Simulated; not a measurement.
# BeLi− (singlet): one geometry, many settings at distance Li1–Be2 = 3.620 Å

What do other methods and options give for BeLi− (singlet) at this geometry, and how long do they take?

Computed with an electronic-structure code, Gaussian basis. Level: the settings change from run to run.

44 further runs of the same task are left out: 23 for a known fault of the program, 14 that didn't finish, 7 set aside as unsound or not needed.

### 1 The geometry

The geometry derives from a PBE0/def2-TZVPD stationary point (not a proven minimum). One bond is set to the value named and the two fragments are kept rigid.

2 atoms, charge -1, spin multiplicity 1.

Atoms are counted from 1 here; the program's logs count them from 0.

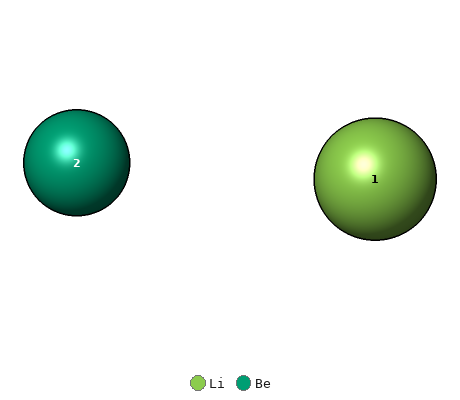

The structure; lithium green, beryllium teal; atoms are numbered from 1 in the order of the file.

### 2 CCSDT(Q) on UHF/def2-SVP

File in.yaml:

```yaml
crystal:
  periodic: [false, false, false]
  atoms:
    - {symbol: Li, position_ang: [0.000000, 0.000000, 0.000000]}
    - {symbol: Be, position_ang: [0.000000, 0.000000, 3.620000]}
basis:
  gaussian: {orbitals: def2-SVP}
total_charge: -1
magnetization: {spin_polarized: true, initial_magnetization: 0}
correlation: {method: ccsdt_q, electrons: all}
output: {forces: true}
```

Command:

```
$ dft run in.yaml --threads 1 --pin off --events-out ev --progress --plain --max-ram 2393MiB
```

Standard output:

```text
Functional definition: HF
  name "HF"
  cite "Fock, Z. Phys. 61, 126 (1930) doi:10.1007/BF01340294"
  parent pbe
  exchange = exact_x
  correlation = 0
411 factors; integrals over basis functions are off by at most 1.7e-7 eV
mean field evaluation 1: about -597.4338 eV, gradient 2.9e0 eV
mean field evaluation 2: about -597.4268 eV, gradient 2.9e0 eV
mean field evaluation 4: about -597.8693 eV, gradient 4.8e-1 eV
mean field evaluation 8: about -597.8811 eV, gradient 2.7e-3 eV
mean field evaluation 16: about -597.9560 eV, gradient 4.9e-1 eV
mean field evaluation 32: about -597.9085 eV, gradient 1.6e-1 eV
mean field evaluation 64: about -597.8811 eV, gradient 2.4e-3 eV
mean field evaluation 96: about -598.1227 eV, gradient 2.6e-6 eV
mean field evaluation 128: about -597.9605 eV, gradient 2.0e0 eV
mean field evaluation 160: about -597.9323 eV, gradient 9.9e-1 eV
mean field evaluation 192: about -598.1293 eV, gradient 1.0e-1 eV
mean field evaluation 224: about -597.8811 eV, gradient 3.1e-3 eV
mean field evaluation 256: about -596.8731 eV, gradient 2.5e-2 eV
mean field evaluation 288: about -596.8676 eV, gradient 2.3e-1 eV
mean field evaluation 320: about -596.4020 eV, gradient 4.2e0 eV
mean field evaluation 352: about -595.2563 eV, gradient 6.2e-3 eV
mean field evaluation 384: about -595.3593 eV, gradient 4.7e-1 eV
mean field evaluation 416: about -595.3876 eV, gradient 3.2e-1 eV
mean field evaluation 448: about -595.6977 eV, gradient 1.5e0 eV
mean field evaluation 480: about -595.2954 eV, gradient 9.7e-2 eV
mean field evaluation 512: about -595.2810 eV, gradient 2.1e-1 eV
mean field evaluation 544: about -595.3188 eV, gradient 2.4e-1 eV
mean field evaluation 576: about -595.2619 eV, gradient 1.3e0 eV
mean field evaluation 608: about -597.4078 eV, gradient 2.4e-6 eV
mean field -598.12265548 eV, -21.9806021668 hartree, gradient 3.2e-6 eV, S^2 0.749322; 20 other end points of the search recorded, 0 dependent functions left out
determinant -598.12265548 eV, -21.9806021668 hartree, with singles and doubles -599.70434780 eV, -22.0387282873 hartree
determinant -597.40775425 eV, -21.9543300310 hartree, with singles and doubles -598.48978002 eV, -21.9940937447 hartree
determinant -597.38568993 eV, -21.9535191825 hartree, with singles and doubles -598.51987586 eV, -21.9951997463 hartree
determinant -596.87310022 eV, -21.9346818579 hartree, with singles and doubles -598.42318977 eV, -21.9916465983 hartree
determinant -595.25634612 eV, -21.8752672408 hartree, with singles and doubles -596.59927355 eV, -21.9246189135 hartree
determinant -597.88114360 eV, -21.9717267688 hartree, with singles and doubles -599.79853336 eV, -22.0421895430 hartree
reference -598.12265548 eV, -21.9806021668 hartree; 4, 4 occupied and 14, 14 virtual orbitals, 411 factors
second order -0.75781950 eV of doubles, -0.00000000 eV of singles
cycle   1  -1.06046423 eV  change   -3.0e-1 eV  update   9.6e-2
cycle   2  -1.37034557 eV  change   -3.1e-1 eV  update   6.9e-2
cycle   3  -1.48778425 eV  change   -1.2e-1 eV  update   4.7e-2
cycle   4  -1.60883372 eV  change   -1.2e-1 eV  update   3.4e-2
cycle   5  -1.65447034 eV  change   -4.6e-2 eV  update   2.4e-2
cycle   6  -1.65716274 eV  change   -2.7e-3 eV  update   1.6e-2
cycle   7  -1.69797446 eV  change   -4.1e-2 eV  update   1.0e-2
cycle   8  -1.71562011 eV  change   -1.8e-2 eV  update   6.5e-3
cycle   9  -1.70040619 eV  change    1.5e-2 eV  update   3.3e-3
cycle  10  -1.71069401 eV  change   -1.0e-2 eV  update   2.1e-3
cycle  11  -1.71038487 eV  change    3.1e-4 eV  update   8.5e-4
cycle  12  -1.71037118 eV  change    1.4e-5 eV  update   4.0e-4
cycle  13  -1.71084520 eV  change   -4.7e-4 eV  update   1.5e-4
cycle  14  -1.71082649 eV  change    1.9e-5 eV  update   6.9e-5
cycle  15  -1.71079481 eV  change    3.2e-5 eV  update   2.9e-5
cycle  16  -1.71081070 eV  change   -1.6e-5 eV  update   1.5e-5
cycle  17  -1.71081572 eV  change   -5.0e-6 eV  update   7.0e-6
cycle  18  -1.71081476 eV  change    9.6e-7 eV  update   3.6e-6
cycle  19  -1.71081167 eV  change    3.1e-6 eV  update   1.8e-6
cycle  20  -1.71081097 eV  change    7.0e-7 eV  update   9.5e-7
cycle  21  -1.71081180 eV  change   -8.4e-7 eV  update   6.2e-7
cycle  22  -1.71081228 eV  change   -4.8e-7 eV  update   2.8e-7
cycle  23  -1.71081220 eV  change    8.2e-8 eV  update   1.3e-7
cycle  24  -1.71081218 eV  change    2.2e-8 eV  update   7.3e-8
cycle  25  -1.71081214 eV  change    4.1e-8 eV  update   5.4e-8
cycle  26  -1.71081212 eV  change    2.2e-8 eV  update   4.3e-8
cycle  27  -1.71081209 eV  change    2.8e-8 eV  update   5.6e-8
cycle  28  -1.71081211 eV  change   -1.8e-8 eV  update   4.6e-8
cycle  29  -1.71081209 eV  change    1.3e-8 eV  update   3.3e-8
cycle  30  -1.71081208 eV  change    1.8e-8 eV  update   3.6e-8
cycle  31  -1.71081207 eV  change    1.6e-9 eV  update   3.2e-8
cycle  32  -1.71081208 eV  change   -1.0e-9 eV  update   3.1e-8
cycle   1  -1.71081196 eV  update   8.1e-8
cycle   2  -1.71081190 eV  change    6.3e-8 eV  update   5.1e-8
cycle   3  -1.71081184 eV  change    6.1e-8 eV  update   3.8e-8
cycle   4  -1.71081178 eV  change    6.1e-8 eV  update   3.0e-8
perturbative correction -0.00470809 eV, -0.0001730192 hartree
the calculation of the forces begins
Total energy: -599.83817535 eV, -22.0436463592 hartree
Atom 0 at     0.000000     0.000000     0.000000 Å, force     0.000000     0.000000     0.038409 eV/Å
Atom 1 at     0.000000     0.000000     3.620000 Å, force     0.000000    -0.000000    -0.038409 eV/Å
Dipole moment:     0.000000    -0.000000     1.289644 e Å
```

Wall time 13 s (1 thread of Arm Neoverse V2, shared host).

From the report: ⟨S²⟩ of the determinant 0.749 (pure singlet: 0.00); correlation -1.7155 eV; T1 0.144; largest double amplitude 0.22. The determinant is far from a pure spin state, so its energy mixes those of several spin states (harmless only where they are near-degenerate, as at dissociation).

### 3 HF/STO-3G

File in.yaml:

```yaml
crystal:
  periodic: [false, false, false]
  atoms:
    - {symbol: Li, position_ang: [0.000000, 0.000000, 0.000000]}
    - {symbol: Be, position_ang: [0.000000, 0.000000, 3.620000]}
basis:
  gaussian: {orbitals: STO-3G}
total_charge: -1
magnetization: {spin_polarized: true, initial_magnetization: 0}
hamiltonian: {xc: hf}
output: {orbitals: {seedname: orbitals}}
```

The command is unchanged.

Standard output:

```text
Functional definition: HF
  name "HF"
  cite "Fock, Z. Phys. 61, 126 (1930) doi:10.1007/BF01340294"
  parent pbe
  exchange = exact_x
  correlation = 0
119 factors; integrals over basis functions are off by at most 9.1e-4 eV
mean field evaluation 1: about -586.6032 eV, gradient 2.7e0 eV
mean field evaluation 2: about -586.6198 eV, gradient 2.7e0 eV
mean field evaluation 4: about -587.0419 eV, gradient 3.6e-1 eV
mean field evaluation 8: about -587.0425 eV, gradient 4.1e-5 eV
mean field evaluation 16: about -587.1058 eV, gradient 3.7e-1 eV
mean field evaluation 32: about -587.3984 eV, gradient 7.3e-6 eV
mean field evaluation 64: about -587.3918 eV, gradient 8.1e-2 eV
mean field evaluation 96: about -587.3939 eV, gradient 1.4e-1 eV
mean field evaluation 128: about -587.0361 eV, gradient 4.1e-1 eV
mean field evaluation 160: about -572.7276 eV, gradient 7.2e0 eV
mean field -587.39843356 eV, -21.5864942804 hartree, gradient 5.5e-7 eV, S^2 0.782576; 6 other end points of the search recorded, 0 dependent functions left out
reference -587.39843356 eV, -21.5864942804 hartree; 4, 4 occupied and 6, 6 virtual orbitals, 119 factors
Total energy: -587.39843356 eV, -21.5864942804 hartree
```

Wall time 0.12 s (1 thread of Arm Neoverse V2, shared host).

From the report: ⟨S²⟩ of the determinant 0.783 (pure singlet: 0.00). The determinant is far from a pure spin state, so its energy mixes those of several spin states (harmless only where they are near-degenerate, as at dissociation).

### 4 MRCISD+Q(4,5)/6-31++G**

File in.yaml:

```yaml
crystal:
  periodic: [false, false, false]
  atoms:
    - {symbol: Li, position_ang: [0.000000, 0.000000, 0.000000]}
    - {symbol: Be, position_ang: [0.000000, 0.000000, 3.620000]}
basis:
  gaussian: {orbitals: "6-31++G**"}
total_charge: -1
correlation: {method: fic_mrcisd_q, electrons: outside_noble_gas, active_space: {window: {electrons: 4, orbitals: 5}, states: [{multiplicity: 1, weights: [0.5, 1]}], root: 0}}
```

Launched as before.

Standard output:

```text
Functional definition: HF
  name "HF"
  cite "Fock, Z. Phys. 61, 126 (1930) doi:10.1007/BF01340294"
  parent pbe
  exchange = exact_x
  correlation = 0
603 factors; integrals over basis functions are off by at most 1.1e-7 eV
mean field evaluation 1: about -598.0697 eV, gradient 4.0e0 eV
mean field evaluation 2: about -598.0706 eV, gradient 4.0e0 eV
mean field evaluation 4: about -598.5227 eV, gradient 5.7e-1 eV
mean field evaluation 8: about -598.5367 eV, gradient 5.7e-3 eV
mean field evaluation 16: about -593.6305 eV, gradient 5.9e0 eV
mean field evaluation 32: about -587.7279 eV, gradient 4.9e-2 eV
mean field evaluation 64: about -596.4886 eV, gradient 4.8e-3 eV
mean field evaluation 96: about -591.1814 eV, gradient 6.5e0 eV
mean field evaluation 128: about -588.5977 eV, gradient 1.7e-1 eV
mean field evaluation 160: about -588.4173 eV, gradient 1.1e-1 eV
mean field -598.53666364 eV, -21.9958166860 hartree, gradient 2.5e-6 eV, S^2 0.000000; 11 other end points of the search recorded, 0 dependent functions left out; unrestricted orbitals would lower it
reference -598.53666364 eV, -21.9958166860 hartree; 4, 4 occupied and 34, 34 virtual orbitals, 603 factors
state -599.33016387 eV, -22.0249772815 hartree
state -598.89830289 eV, -22.0091066833 hartree
contracted CI cycle   1: correlation 0.00000000 eV, 0.0000000000 hartree, residual 4.62e0 eV
contracted CI cycle   2: correlation -0.99256720 eV, -0.0364761718 hartree, residual 1.66e0 eV
contracted CI cycle   3: correlation -1.14925235 eV, -0.0422342447 hartree, residual 6.91e-1 eV
contracted CI cycle   4: correlation -1.17207921 eV, -0.0430731166 hartree, residual 3.09e-1 eV
contracted CI cycle   5: correlation -1.17663172 eV, -0.0432404181 hartree, residual 1.55e-1 eV
contracted CI cycle   6: correlation -1.17777048 eV, -0.0432822666 hartree, residual 7.91e-2 eV
contracted CI cycle   7: correlation -1.17809913 eV, -0.0432943445 hartree, residual 4.34e-2 eV
contracted CI cycle   8: correlation -1.17818640 eV, -0.0432975517 hartree, residual 2.17e-2 eV
contracted CI cycle   9: correlation -1.17820798 eV, -0.0432983447 hartree, residual 1.05e-2 eV
contracted CI cycle  10: correlation -1.17821327 eV, -0.0432985389 hartree, residual 5.42e-3 eV
contracted CI cycle  11: correlation -1.17821456 eV, -0.0432985865 hartree, residual 2.46e-3 eV
contracted CI cycle  12: correlation -1.17821485 eV, -0.0432985972 hartree, residual 1.16e-3 eV
contracted CI cycle  13: correlation -1.17821492 eV, -0.0432985996 hartree, residual 5.44e-4 eV
state -599.33016387 eV, -22.0249772815 hartree; corrected -600.66801745 eV, -22.0741424937 hartree
contracted CI cycle   1: correlation 0.00000000 eV, 0.0000000000 hartree, residual 3.89e0 eV
contracted CI cycle   2: correlation -0.61535480 eV, -0.0226138719 hartree, residual 1.27e0 eV
contracted CI cycle   3: correlation -0.69286971 eV, -0.0254624922 hartree, residual 4.90e-1 eV
contracted CI cycle   4: correlation -0.70742321 eV, -0.0259973233 hartree, residual 2.61e-1 eV
contracted CI cycle   5: correlation -0.71183431 eV, -0.0261594284 hartree, residual 1.71e-1 eV
contracted CI cycle   6: correlation -0.71418737 eV, -0.0262459019 hartree, residual 1.26e-1 eV
contracted CI cycle   7: correlation -0.71541486 eV, -0.0262910110 hartree, residual 7.82e-2 eV
contracted CI cycle   8: correlation -0.71576952 eV, -0.0263040446 hartree, residual 3.64e-2 eV
contracted CI cycle   9: correlation -0.71584454 eV, -0.0263068018 hartree, residual 1.64e-2 eV
contracted CI cycle  10: correlation -0.71586094 eV, -0.0263074041 hartree, residual 7.59e-3 eV
contracted CI cycle  11: correlation -0.71586410 eV, -0.0263075203 hartree, residual 3.62e-3 eV
contracted CI cycle  12: correlation -0.71586468 eV, -0.0263075417 hartree, residual 1.36e-3 eV
contracted CI cycle  13: correlation -0.71586477 eV, -0.0263075451 hartree, residual 5.94e-4 eV
contracted CI cycle  14: correlation -0.71586479 eV, -0.0263075458 hartree, residual 2.78e-4 eV
state -598.89830289 eV, -22.0091066833 hartree; corrected -599.68372187 eV, -22.0379702984 hartree
Total energy: -600.66801745 eV, -22.0741424937 hartree
```

Wall time 4.3 s (1 thread of Arm Neoverse V2, shared host).

From the report: 52 determinants; active occupations (of the averaged states) 1.87, 1.19, 0.67, 0.19, 0.07.

### 5 NEVPT2(4,7)/6-31++G**

File in.yaml:

```yaml
crystal:
  periodic: [false, false, false]
  atoms:
    - {symbol: Li, position_ang: [0.000000, 0.000000, 0.000000]}
    - {symbol: Be, position_ang: [0.000000, 0.000000, 3.620000]}
basis:
  gaussian: {orbitals: "6-31++G**"}
total_charge: -1
correlation: {method: sc_nevpt2, electrons: outside_noble_gas, active_space: {window: {electrons: 4, orbitals: 7}}}
output: {forces: true}
```

Same command.

Standard output:

```text
Functional definition: HF
  name "HF"
  cite "Fock, Z. Phys. 61, 126 (1930) doi:10.1007/BF01340294"
  parent pbe
  exchange = exact_x
  correlation = 0
341 factors; integrals over basis functions are off by at most 2.7e-4 eV
mean field evaluation 1: about -598.0699 eV, gradient 4.0e0 eV
mean field evaluation 2: about -598.0705 eV, gradient 4.0e0 eV
mean field evaluation 4: about -598.5227 eV, gradient 5.7e-1 eV
mean field evaluation 8: about -598.5367 eV, gradient 5.7e-3 eV
mean field evaluation 16: about -593.7116 eV, gradient 6.0e0 eV
mean field evaluation 32: about -588.5897 eV, gradient 1.5e-1 eV
mean field evaluation 64: about -587.6776 eV, gradient 2.2e-1 eV
mean field evaluation 96: about -588.0333 eV, gradient 2.4e0 eV
mean field evaluation 128: about -598.4860 eV, gradient 1.7e0 eV
mean field -598.53666524 eV, -21.9958167447 hartree, gradient 1.3e-6 eV, S^2 0.000000; 7 other end points of the search recorded, 0 dependent functions left out; unrestricted orbitals would lower it
reference -598.53666524 eV, -21.9958167447 hartree; 4, 4 occupied and 34, 34 virtual orbitals, 341 factors
state -600.16971431 eV, -22.0558301913 hartree
state -600.16971431 eV, -22.0558301913 hartree; corrected -600.39837345 eV, -22.0642332597 hartree
state -600.07056178 eV, -22.0521864029 hartree
state -600.07056178 eV, -22.0521864029 hartree; corrected -600.35670823 eV, -22.0627020909 hartree
state -600.16971431 eV, -22.0558301913 hartree; corrected -600.39837345 eV, -22.0642332597 hartree
the calculation of the forces begins
Total energy: -600.39837345 eV, -22.0642332597 hartree
Atom 0 at     0.000000     0.000000     0.000000 Å, force    -0.000000    -0.000000     0.082451 eV/Å
Atom 1 at     0.000000     0.000000     3.620000 Å, force     0.000000     0.000000    -0.082451 eV/Å
Dipole moment:     0.000000     0.000000     1.606286 e Å
```

Run time: 1.9 s. Hardware: 1 thread of Arm Neoverse V2, shared host.

From the report: 133 determinants; active occupations 1.84, 1.75, 0.16, 0.10, 0.07, 0.06, 0.03.

### 6 MRCISD+Q(4,6)/def2-SVP

File in.yaml:

```yaml
crystal:
  periodic: [false, false, false]
  atoms:
    - {symbol: Li, position_ang: [0.000000, 0.000000, 0.000000]}
    - {symbol: Be, position_ang: [0.000000, 0.000000, 3.620000]}
basis:
  gaussian: {orbitals: def2-SVP, fitting: {mean_field: def2-universal-jkfit}}
total_charge: -1
correlation: {method: fic_mrcisd_q, electrons: all, active_space: {window: {electrons: 4, orbitals: 6}}}
```

Same command.

Standard output:

```text
Functional definition: HF
  name "HF"
  cite "Fock, Z. Phys. 61, 126 (1930) doi:10.1007/BF01340294"
  parent pbe
  exchange = exact_x
  correlation = 0
102 factors; integrals over basis functions are off by at most 5.4e-3 eV
mean field evaluation 1: about -597.4303 eV, gradient 4.1e0 eV
mean field evaluation 2: about -597.8249 eV, gradient 1.2e0 eV
mean field evaluation 4: about -597.8819 eV, gradient 1.2e-1 eV
mean field evaluation 8: about -593.7864 eV, gradient 2.5e0 eV
mean field evaluation 16: about -597.6215 eV, gradient 2.3e0 eV
mean field evaluation 32: about -595.5193 eV, gradient 3.2e0 eV
mean field -597.88248123 eV, -21.9717759259 hartree, gradient 2.1e-6 eV, S^2 0.000000; 4 other end points of the search recorded, 0 dependent functions left out; unrestricted orbitals would lower it
reference -597.88248123 eV, -21.9717759259 hartree; 4, 4 occupied and 14, 14 virtual orbitals, 102 factors
state -599.27941939 eV, -22.0231124566 hartree
contracted CI cycle   1: correlation 0.00000000 eV, 0.0000000000 hartree, residual 4.28e0 eV
contracted CI cycle   2: correlation -0.45429141 eV, -0.0166949014 hartree, residual 1.62e0 eV
contracted CI cycle   3: correlation -0.52747582 eV, -0.0193843790 hartree, residual 5.68e-1 eV
contracted CI cycle   4: correlation -0.53534242 eV, -0.0196734710 hartree, residual 1.97e-1 eV
contracted CI cycle   5: correlation -0.53688599 eV, -0.0197301961 hartree, residual 9.94e-2 eV
contracted CI cycle   6: correlation -0.53717747 eV, -0.0197409078 hartree, residual 4.44e-2 eV
contracted CI cycle   7: correlation -0.53722744 eV, -0.0197427443 hartree, residual 1.55e-2 eV
contracted CI cycle   8: correlation -0.53723428 eV, -0.0197429958 hartree, residual 6.05e-3 eV
contracted CI cycle   9: correlation -0.53723519 eV, -0.0197430292 hartree, residual 2.11e-3 eV
contracted CI cycle  10: correlation -0.53723531 eV, -0.0197430335 hartree, residual 7.08e-4 eV
state -599.27941939 eV, -22.0231124566 hartree; corrected -599.84549224 eV, -22.0439152499 hartree
state -599.19759490 eV, -22.0201054617 hartree
contracted CI cycle   1: correlation 0.00000000 eV, 0.0000000000 hartree, residual 4.51e0 eV
contracted CI cycle   2: correlation -0.52049142 eV, -0.0191277069 hartree, residual 1.69e0 eV
contracted CI cycle   3: correlation -0.59477134 eV, -0.0218574435 hartree, residual 5.18e-1 eV
contracted CI cycle   4: correlation -0.60197398 eV, -0.0221221357 hartree, residual 1.97e-1 eV
contracted CI cycle   5: correlation -0.60315141 eV, -0.0221654056 hartree, residual 6.62e-2 eV
contracted CI cycle   6: correlation -0.60333856 eV, -0.0221722829 hartree, residual 3.29e-2 eV
contracted CI cycle   7: correlation -0.60337002 eV, -0.0221734393 hartree, residual 1.26e-2 eV
contracted CI cycle   8: correlation -0.60337569 eV, -0.0221736475 hartree, residual 5.54e-3 eV
contracted CI cycle   9: correlation -0.60337657 eV, -0.0221736799 hartree, residual 2.10e-3 eV
contracted CI cycle  10: correlation -0.60337668 eV, -0.0221736840 hartree, residual 6.94e-4 eV
state -599.19759490 eV, -22.0201054617 hartree; corrected -599.83025349 eV, -22.0433552361 hartree
state -599.27941939 eV, -22.0231124566 hartree; corrected -599.84549224 eV, -22.0439152499 hartree
1 active orbitals were swapped for others, from the solution at -599.19703333 eV, -22.0200848246 hartree to that at -599.27871927 eV, -22.0230867276 hartree; typed "places" are swapped only where nearly empty or full, and so, without "given_window_search", are "orbital_numbers", "shells" and a window whose orbitals a file names under [Active]
Total energy: -599.84549224 eV, -22.0439152499 hartree
```

It took 1.1 s on 1 thread of Arm Neoverse V2, shared host.

From the report: 69 determinants; active occupations 1.88, 1.79, 0.17, 0.07, 0.07, 0.03.

### 7 CASSCF(6,5)/def2-mTZVP

File in.yaml:

```yaml
crystal:
  periodic: [false, false, false]
  atoms:
    - {symbol: Li, position_ang: [0.000000, 0.000000, 0.000000]}
    - {symbol: Be, position_ang: [0.000000, 0.000000, 3.620000]}
basis:
  gaussian: {orbitals: def2-mTZVP}
total_charge: -1
correlation: {active_space: {window: {electrons: 6, orbitals: 5}}}
```

Launched as before.

Standard output:

```text
Functional definition: HF
  name "HF"
  cite "Fock, Z. Phys. 61, 126 (1930) doi:10.1007/BF01340294"
  parent pbe
  exchange = exact_x
  correlation = 0
247 factors; integrals over basis functions are off by at most 1.8e-4 eV
mean field evaluation 1: about -598.0468 eV, gradient 4.0e0 eV
mean field evaluation 2: about -598.0437 eV, gradient 4.1e0 eV
mean field evaluation 4: about -598.5026 eV, gradient 6.3e-1 eV
mean field evaluation 8: about -598.5108 eV, gradient 3.6e-3 eV
mean field -598.51084026 eV, -21.9948676944 hartree, gradient 4.5e-6 eV, S^2 0.000000; 0 other end points of the search recorded, 0 dependent functions left out
reference -598.51084026 eV, -21.9948676944 hartree; 4, 4 occupied and 15, 15 virtual orbitals, 247 factors
state -599.31783376 eV, -22.0245241586 hartree
Total energy: -599.31783376 eV, -22.0245241586 hartree
```

It took 0.18 s on 1 thread of Arm Neoverse V2, shared host.

From the report: 100 determinants; active occupations 2.00, 1.92, 1.84, 0.16, 0.09.

(Continued in part 2 of 2.)
